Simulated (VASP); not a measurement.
W: core levels calculation (part 1 of 3)

- system: W (Im-3m, 16 atoms in the cell)
- method: Kohn-Sham DFT of a periodic cell, PBEsol, VASP PAW PBE potentials, recommended, no spin polarisation (VASP 6.6.1)

The structure derives from an entry of the Crystallography Open Database.

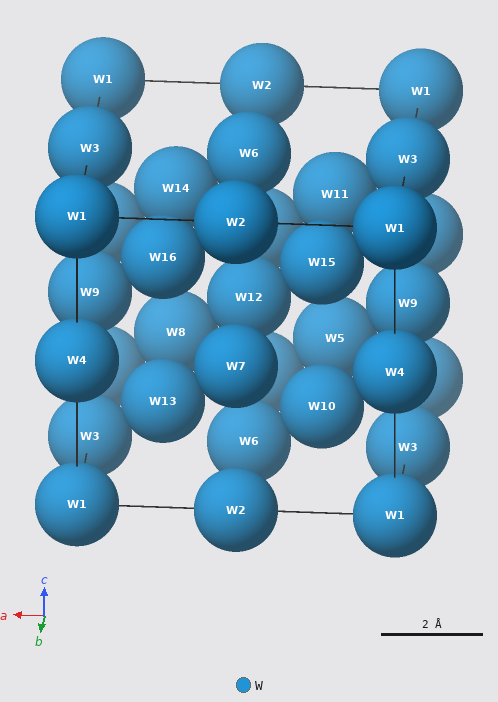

The input geometry (spheres-only view of the cell of the calculation, seen at an oblique angle; atoms are numbered from 1 in the order of the input).

**INCAR**
```
SYSTEM = W
ALGO = Fast ; CLL = 3
CLN = 4 ; CLNT = 1
CLZ = 1 ; EDIFF = 1E-6
ENCUT = 300 ; GGA = PS
ICORELEVEL = 2 ; ISIF = 2
ISMEAR = 1 ; KPAR = 4
LASPH = .True. ; LCHARG = .False.
LREAL = .False. ; LWAVE = .False.
NELECT = 225.0 ; NELM = 80
PREC = Accurate ; SIGMA = 0.1
```

**KPOINTS**
```
k-points
0
Gamma
  5 5 5
  0 0 0
```

**POSCAR**
```
W
1.0
    6.3293800000      0.0000000000      0.0000000000
    0.0000000000      6.3293800000      0.0000000000
    0.0000000000      0.0000000000      6.3293800000
W W
1 15
Direct
    0.0000000000      0.0000000000      0.0000000000
    0.5000000000      0.0000000000      0.0000000000
    0.0000000000      0.5000000000      0.0000000000
    0.0000000000      0.0000000000      0.5000000000
    0.2500000000      0.2500000000      0.2500000000
    0.5000000000      0.5000000000      0.0000000000
    0.5000000000      0.0000000000      0.5000000000
    0.7500000000      0.2500000000      0.2500000000
    0.0000000000      0.5000000000      0.5000000000
    0.2500000000      0.7500000000      0.2500000000
    0.2500000000      0.2500000000      0.7500000000
    0.5000000000      0.5000000000      0.5000000000
    0.7500000000      0.7500000000      0.2500000000
    0.7500000000      0.2500000000      0.7500000000
    0.2500000000      0.7500000000      0.7500000000
    0.7500000000      0.7500000000      0.7500000000
```

Run as:
```bash
cat potpaw_PBE.64/W_sv/POTCAR potpaw_PBE.64/W_sv/POTCAR > POTCAR
mpirun -np 4 vasp_std > vasp.out
```

**OSZICAR**
```
N       E                     dE             d eps       ncg     rms          rms(c)
DAV:   1     0.247178856485E+04    0.24718E+04   -0.92315E+04  2708   0.142E+03
DAV:   2    -0.254484625759E+03   -0.27263E+04   -0.26509E+04  2700   0.528E+02
DAV:   3    -0.451931912884E+03   -0.19745E+03   -0.18457E+03  3097   0.135E+02
DAV:   4    -0.462535105804E+03   -0.10603E+02   -0.10173E+02  3240   0.248E+01
DAV:   5    -0.462905544728E+03   -0.37044E+00   -0.36801E+00  3256   0.420E+00    0.840E+01
RMM:   6    -0.455087841479E+03    0.78177E+01   -0.24529E+01  3107   0.140E+01    0.365E+01
RMM:   7    -0.455761119469E+03   -0.67328E+00   -0.30938E+01  3427   0.116E+01    0.163E+01
RMM:   8    -0.449944655463E+03    0.58165E+01   -0.74969E+00  3274   0.667E+00    0.401E+00
RMM:   9    -0.450046448236E+03   -0.10179E+00   -0.19231E+00  3702   0.235E+00    0.327E+00
RMM:  10    -0.450051709565E+03   -0.52613E-02   -0.27909E-01  3633   0.117E+00    0.160E+00
RMM:  11    -0.450045582282E+03    0.61273E-02   -0.81193E-02  3716   0.690E-01    0.138E+00
RMM:  12    -0.450038771693E+03    0.68106E-02   -0.35460E-02  3663   0.410E-01    0.236E-01
RMM:  13    -0.450039474123E+03   -0.70243E-03   -0.84775E-03  3984   0.162E-01    0.142E-01
RMM:  14    -0.450039490751E+03   -0.16628E-04   -0.10845E-03  3917   0.737E-02    0.384E-02
RMM:  15    -0.450039509151E+03   -0.18400E-04   -0.25662E-04  3964   0.359E-02    0.112E-02
RMM:  16    -0.450039512204E+03   -0.30527E-05   -0.30920E-05  3747   0.135E-02    0.595E-03
RMM:  17    -0.450039513053E+03   -0.84893E-06   -0.91609E-06  2800   0.717E-03
   1 F= -.45003951E+03 E0= -.45003926E+03  d E =-.771514E-03
```

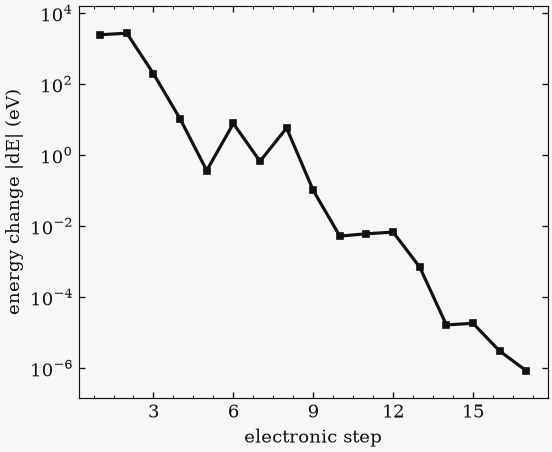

Convergence of the self-consistent field: energy change |dE| against the electronic step. It takes 17 electronic steps. The density is held fixed in the first few steps, and dE rises again when its update begins.

**Parts of OUTCAR**
```
SYSTEM = W
   EDIFF = 1E-6
   ENCUT = 300
   GGA = PS
   ISIF = 2
   ISMEAR = 1
   LASPH = .True.
   LREAL = .False.
   NELECT = 225.0
   NELM = 80
   PREC = Accurate

 ion  position               nearest neighbor table
   1  0.000  0.000  0.000-   5 2.74   8 2.74  10 2.74  11 2.74  13 2.74  14 2.74  15 2.74  16 2.74
                             4 3.16   2 3.16   3 3.16   4 3.16   3 3.16   2 3.16
   2  0.500  0.000  0.000-   5 2.74   8 2.74  10 2.74  11 2.74  13 2.74  14 2.74  15 2.74  16 2.74
                             6 3.16   7 3.16   1 3.16   7 3.16   6 3.16   1 3.16
   3  0.000  0.500  0.000-   5 2.74   8 2.74  10 2.74  11 2.74  13 2.74  14 2.74  15 2.74  16 2.74
                             6 3.16   1 3.16   9 3.16   9 3.16   1 3.16   6 3.16
   4  0.000  0.000  0.500-   5 2.74   8 2.74  10 2.74  11 2.74  13 2.74  14 2.74  15 2.74  16 2.74
                             7 3.16   1 3.16   9 3.16   1 3.16   9 3.16   7 3.16
   5  0.250  0.250  0.250-   1 2.74   2 2.74   3 2.74   4 2.74   6 2.74   7 2.74   9 2.74  12 2.74
                            10 3.16  11 3.16   8 3.16  11 3.16  10 3.16   8 3.16
   6  0.500  0.500  0.000-   5 2.74   8 2.74  10 2.74  11 2.74  13 2.74  14 2.74  15 2.74  16 2.74
                             3 3.16  12 3.16   2 3.16  12 3.16   2 3.16   3 3.16
   7  0.500  0.000  0.500-   5 2.74   8 2.74  10 2.74  11 2.74  13 2.74  14 2.74  15 2.74  16 2.74
                             4 3.16  12 3.16   2 3.16   2 3.16  12 3.16   4 3.16
   8  0.750  0.250  0.250-   1 2.74   2 2.74   3 2.74   4 2.74   6 2.74   7 2.74   9 2.74  12 2.74
                             5 3.16  13 3.16  14 3.16  14 3.16  13 3.16   5 3.16
   9  0.000  0.500  0.500-   5 2.74   8 2.74  10 2.74  11 2.74  13 2.74  14 2.74  15 2.74  16 2.74
                             4 3.16  12 3.16   3 3.16   3 3.16   4 3.16  12 3.16
  10  0.250  0.750  0.250-   1 2.74   2 2.74   3 2.74   4 2.74   6 2.74   7 2.74   9 2.74  12 2.74
                             5 3.16  13 3.16  15 3.16  15 3.16   5 3.16  13 3.16
  11  0.250  0.250  0.750-   1 2.74   2 2.74   3 2.74   4 2.74   6 2.74   7 2.74   9 2.74  12 2.74
                             5 3.16  14 3.16  15 3.16   5 3.16  15 3.16  14 3.16
  12  0.500  0.500  0.500-   5 2.74   8 2.74  10 2.74  11 2.74  13 2.74  14 2.74  15 2.74  16 2.74
                             7 3.16   6 3.16   9 3.16   6 3.16   7 3.16   9 3.16
  13  0.750  0.750  0.250-   1 2.74   2 2.74   3 2.74   4 2.74   6 2.74   7 2.74   9 2.74  12 2.74
                            10 3.16   8 3.16  16 3.16  16 3.16   8 3.16  10 3.16
  14  0.750  0.250  0.750-   1 2.74   2 2.74   3 2.74   4 2.74   6 2.74   7 2.74   9 2.74  12 2.74
                            11 3.16   8 3.16  16 3.16   8 3.16  16 3.16  11 3.16
  15  0.250  0.750  0.750-   1 2.74   2 2.74   3 2.74   4 2.74   6 2.74   7 2.74   9 2.74  12 2.74
                            11 3.16  10 3.16  16 3.16  10 3.16  11 3.16  16 3.16
  16  0.750  0.750  0.750-   1 2.74   2 2.74   3 2.74   4 2.74   6 2.74   7 2.74   9 2.74  12 2.74
                            13 3.16  14 3.16  15 3.16  13 3.16  14 3.16  15 3.16

  LATTYP: Found a simple cubic cell.
 ALAT       =     6.3293800000

  Lattice vectors:

 A1 = (   6.3293800000,   0.0000000000,   0.0000000000)
 A2 = (   0.0000000000,   6.3293800000,   0.0000000000)
 A3 = (   0.0000000000,   0.0000000000,   6.3293800000)

Analysis of symmetry for initial positions (statically):
=====================================================================
 Subroutine PRICEL returns:
 Original cell was already a primitive cell.

 Routine SETGRP: Setting up the symmetry group for a
 simple cubic supercell.

 Subroutine GETGRP returns: Found 48 space group operations
 (whereof 48 operations were pure point group operations)
 out of a pool of 48 trial point group operations.

The static configuration has the point symmetry O_h .

Analysis of symmetry for dynamics (positions and initial velocities):
=====================================================================
 Subroutine PRICEL returns:
 Original cell was already a primitive cell.

 Routine SETGRP: Setting up the symmetry group for a
 simple cubic supercell.

 Subroutine GETGRP returns: Found 48 space group operations
 (whereof 48 operations were pure point group operations)
 out of a pool of 48 trial point group operations.

The dynamic configuration has the point symmetry O_h .

 Subroutine INISYM returns: Found 48 space group operations
 (whereof 48 operations are pure point group operations),
 and found     1 'primitive' translations

----------------------------------------------------------------------------------------

                                     Primitive cell

  volume of cell :     253.5616

  direct lattice vectors                    reciprocal lattice vectors
     6.329380000  0.000000000  0.000000000     0.157993358  0.000000000  0.000000000
     0.000000000  6.329380000  0.000000000     0.000000000  0.157993358  0.000000000
     0.000000000  0.000000000  6.329380000     0.000000000  0.000000000  0.157993358

  length of vectors
     6.329380000  6.329380000  6.329380000     0.157993358  0.157993358  0.157993358

  position of ions in fractional coordinates (direct lattice)
     0.000000000  0.000000000  0.000000000
     0.500000000  0.000000000  0.000000000
     0.000000000  0.500000000  0.000000000
     0.000000000  0.000000000  0.500000000
     0.250000000  0.250000000  0.250000000
     0.500000000  0.500000000  0.000000000
     0.500000000  0.000000000  0.500000000
     0.750000000  0.250000000  0.250000000
     0.000000000  0.500000000  0.500000000
     0.250000000  0.750000000  0.250000000
     0.250000000  0.250000000  0.750000000
     0.500000000  0.500000000  0.500000000
     0.750000000  0.750000000  0.250000000
     0.750000000  0.250000000  0.750000000
     0.250000000  0.750000000  0.750000000
     0.750000000  0.750000000  0.750000000

  ion indices of the primitive-cell ions
   primitive index   ion index
                 1           1
                 2           2
                 3           3
                 4           4
                 5           5
                 6           6
                 7           7
                 8           8
                 9           9
                10          10
                11          11
                12          12
                13          13
                14          14
                15          15
                16          16

----------------------------------------------------------------------------------------

 KPOINTS: k-points

Automatic generation of k-mesh.
 Grid dimensions read from file:
 generate k-points for:    5    5    5

 Generating k-lattice:

  Cartesian coordinates                     Fractional coordinates (reciprocal lattice)
     0.031598672  0.000000000  0.000000000     0.200000000  0.000000000  0.000000000
     0.000000000  0.031598672  0.000000000     0.000000000  0.200000000  0.000000000
     0.000000000  0.000000000  0.031598672     0.000000000  0.000000000  0.200000000

  Length of vectors
     0.031598672  0.031598672  0.031598672

  Shift w.r.t. Gamma in fractional coordinates (k-lattice)
     0.000000000  0.000000000  0.000000000

 Subroutine IBZKPT returns following result:
 ===========================================

 Found     10 irreducible k-points:

 Following reciprocal coordinates:
            Coordinates               Weight
  0.000000  0.000000  0.000000      1.000000
  0.200000  0.000000  0.000000      6.000000
  0.400000  0.000000  0.000000      6.000000
  0.200000  0.200000  0.000000     12.000000
  0.400000  0.200000  0.000000     24.000000
  0.400000  0.400000  0.000000     12.000000
  0.200000  0.200000  0.200000      8.000000
  0.400000  0.200000  0.200000     24.000000
  0.400000  0.400000  0.200000     24.000000
  0.400000  0.400000  0.400000      8.000000
   k-points           NKPTS =     10   k-points in BZ     NKDIM =     10   number of bands    NBANDS=    135
   number of dos      NEDOS =    301   number of ions     NIONS =     16
   total plane-waves  NPLWV =  46656
   dimension x,y,z NGX =    36 NGY =   36 NGZ =   36
   dimension x,y,z NGXF=    72 NGYF=   72 NGZF=   72
   ions per type =               1  15
   NGX,Y,Z   is equivalent  to a cutoff of   9.46,  9.46,  9.46 a.u.
   NGXF,Y,Z  is equivalent  to a cutoff of  18.91, 18.91, 18.91 a.u.
 SYSTEM =  W
   PREC   = accura    normal or accurate (medium, high low for compatibility)
   ISTART =      0    job   : 0-new  1-cont  2-samecut
   ICHARG =      2    charge: 1-file 2-atom 10-const
   ISPIN  =      1    spin polarized calculation?
   LNONCOLLINEAR =      F non collinear calculations
   LSORBIT =      F    spin-orbit coupling
   LASPH  =      T    aspherical Exc in radial PAW
   ENCUT  =  300.0 eV  22.05 Ry    4.70 a.u.   8.94  8.94  8.94*2*pi/ulx,y,z
   NELM   =     80;   NELMIN=  2; NELMDL= -5     # of ELM steps
   EDIFF  = 0.1E-05   stopping-criterion for ELM
   LREAL  =      F    real-space projection
   EDIFFG = 0.1E-04   stopping-criterion for IOM
   NSW    =      0    number of steps for IOM
   IBRION =     -1    ionic relax: 0-MD 1-quasi-New 2-CG
   NFREE  =      0    steps in history (QN), initial steepest desc. (CG)
   ISIF   =      2    stress and relaxation
   ISYM   =      2    0-nonsym 1-usesym 2-fastsym
   POTIM  = 0.5000    time-step for ionic-motion
   TEBEG  =    0.0;   TEEND  =   0.0 temperature during run
   PSTRESS=    0.0 pullay stress
   NELECT =     225.0000    total number of electrons
   NUPDOWN=      -1.0000    fix difference up-down
   EMIN   =  10.00;   EMAX   =-10.00  energy-range for DOS
   EFERMI =   0.00;   METHOD = LEGACY
   ISMEAR =     1;   SIGMA  =   0.10  broadening in eV -4-tet -1-fermi 0-gaus
   EFERMI_NEDOS =   21; number of points for ismear=-14 and -15
   IALGO  =     68    algorithm
   IMIX   =      4    mixing-type and parameters
     AMIX     =   0.40;   BMIX     =  1.00
     AMIX_MAG =   1.60;   BMIX_MAG =  1.00
  volume/ion in A,a.u.               =      15.85       106.94
  Fermi-wavevector in a.u.,A,eV,Ry     =   1.573166  2.972852 33.672388  2.474851
  Thomas-Fermi vector in A             =   2.674491
   LORBIT       =      0    0 simple, 1 ext, 2 COOP (PROOUT), +10 PAW based schemes
   GGA     = PS    functional components
   LHFCALC =     F    Hartree Fock is set to
   AEXX    =    0.0000 exact exchange contribution
   IVDW    =     0    specifies the selected vdW correction
   LEPSILON=     F    determine dielectric tensor
   LRPA    =     F    only Hartree local field effects (RPA)
 non-spin polarized calculation
 RMM-DIIS sequential band-by-band and
 Methfessel and Paxton  Order N= 1 SIGMA  =   0.10
  energy-cutoff  :      300.00
  volume of cell :      253.56
 maximum number of plane-waves:      3028
 NGX is ok and might be reduce to    36
   NGX = 17   NGY = 17   NGZ = 17

 number of electron     225.0000170 magnetization

 Free energy of the ion-electron system (eV)
  ---------------------------------------------------
  ext. energy  EPLUGINS =         0.00000000
  ---------------------------------------------------
  free energy    TOTEN  =      -450.03951305 eV

  energy without entropy =     -450.03874154  energy(sigma->0) =     -450.03925588

 the core state eigenenergies are
   1-  1s -69478.9430  2s -11999.9952  2p -10493.5335  3s  -2772.3232  3p  -2326.3770
       3d  -1814.5469  4s   -573.5144  4p   -426.2952  4d   -240.1023  4f    -32.8673

   2-  1s -69451.7346  2s -11972.2914  2p -10465.8967  3s  -2744.8929  3p  -2299.0062
       3d  -1786.9673  4s   -553.3511  4p   -407.1383  4d   -222.0197  4f    -16.9220

   3-  1s -69451.7346  2s -11972.2914  2p -10465.8967  3s  -2744.8929  3p  -2299.0062
       3d  -1786.9673  4s   -553.3511  4p   -407.1383  4d   -222.0197  4f    -16.9220

   4-  1s -69451.7346  2s -11972.2914  2p -10465.8967  3s  -2744.8929  3p  -2299.0062
       3d  -1786.9673  4s   -553.3511  4p   -407.1383  4d   -222.0197  4f    -16.9220

   5-  1s -69451.7976  2s -11972.3580  2p -10465.9631  3s  -2744.9580  3p  -2299.0712
       3d  -1787.0329  4s   -553.4139  4p   -407.2010  4d   -222.0822  4f    -16.9835

   6-  1s -69451.7338  2s -11972.2942  2p -10465.8992  3s  -2744.8959  3p  -2299.0091
       3d  -1786.9705  4s   -553.3544  4p   -407.1417  4d   -222.0232  4f    -16.9257

   7-  1s -69451.7338  2s -11972.2942  2p -10465.8992  3s  -2744.8959  3p  -2299.0091
       3d  -1786.9705  4s   -553.3544  4p   -407.1417  4d   -222.0232  4f    -16.9257
```

Time and hardware: the VASP run behind this (16 atoms in its input) took 78 s of wall time on 4 MPI ranks of AMD EPYC 7R13 (Zen 3). The host was shared with other jobs, which can slow a run.
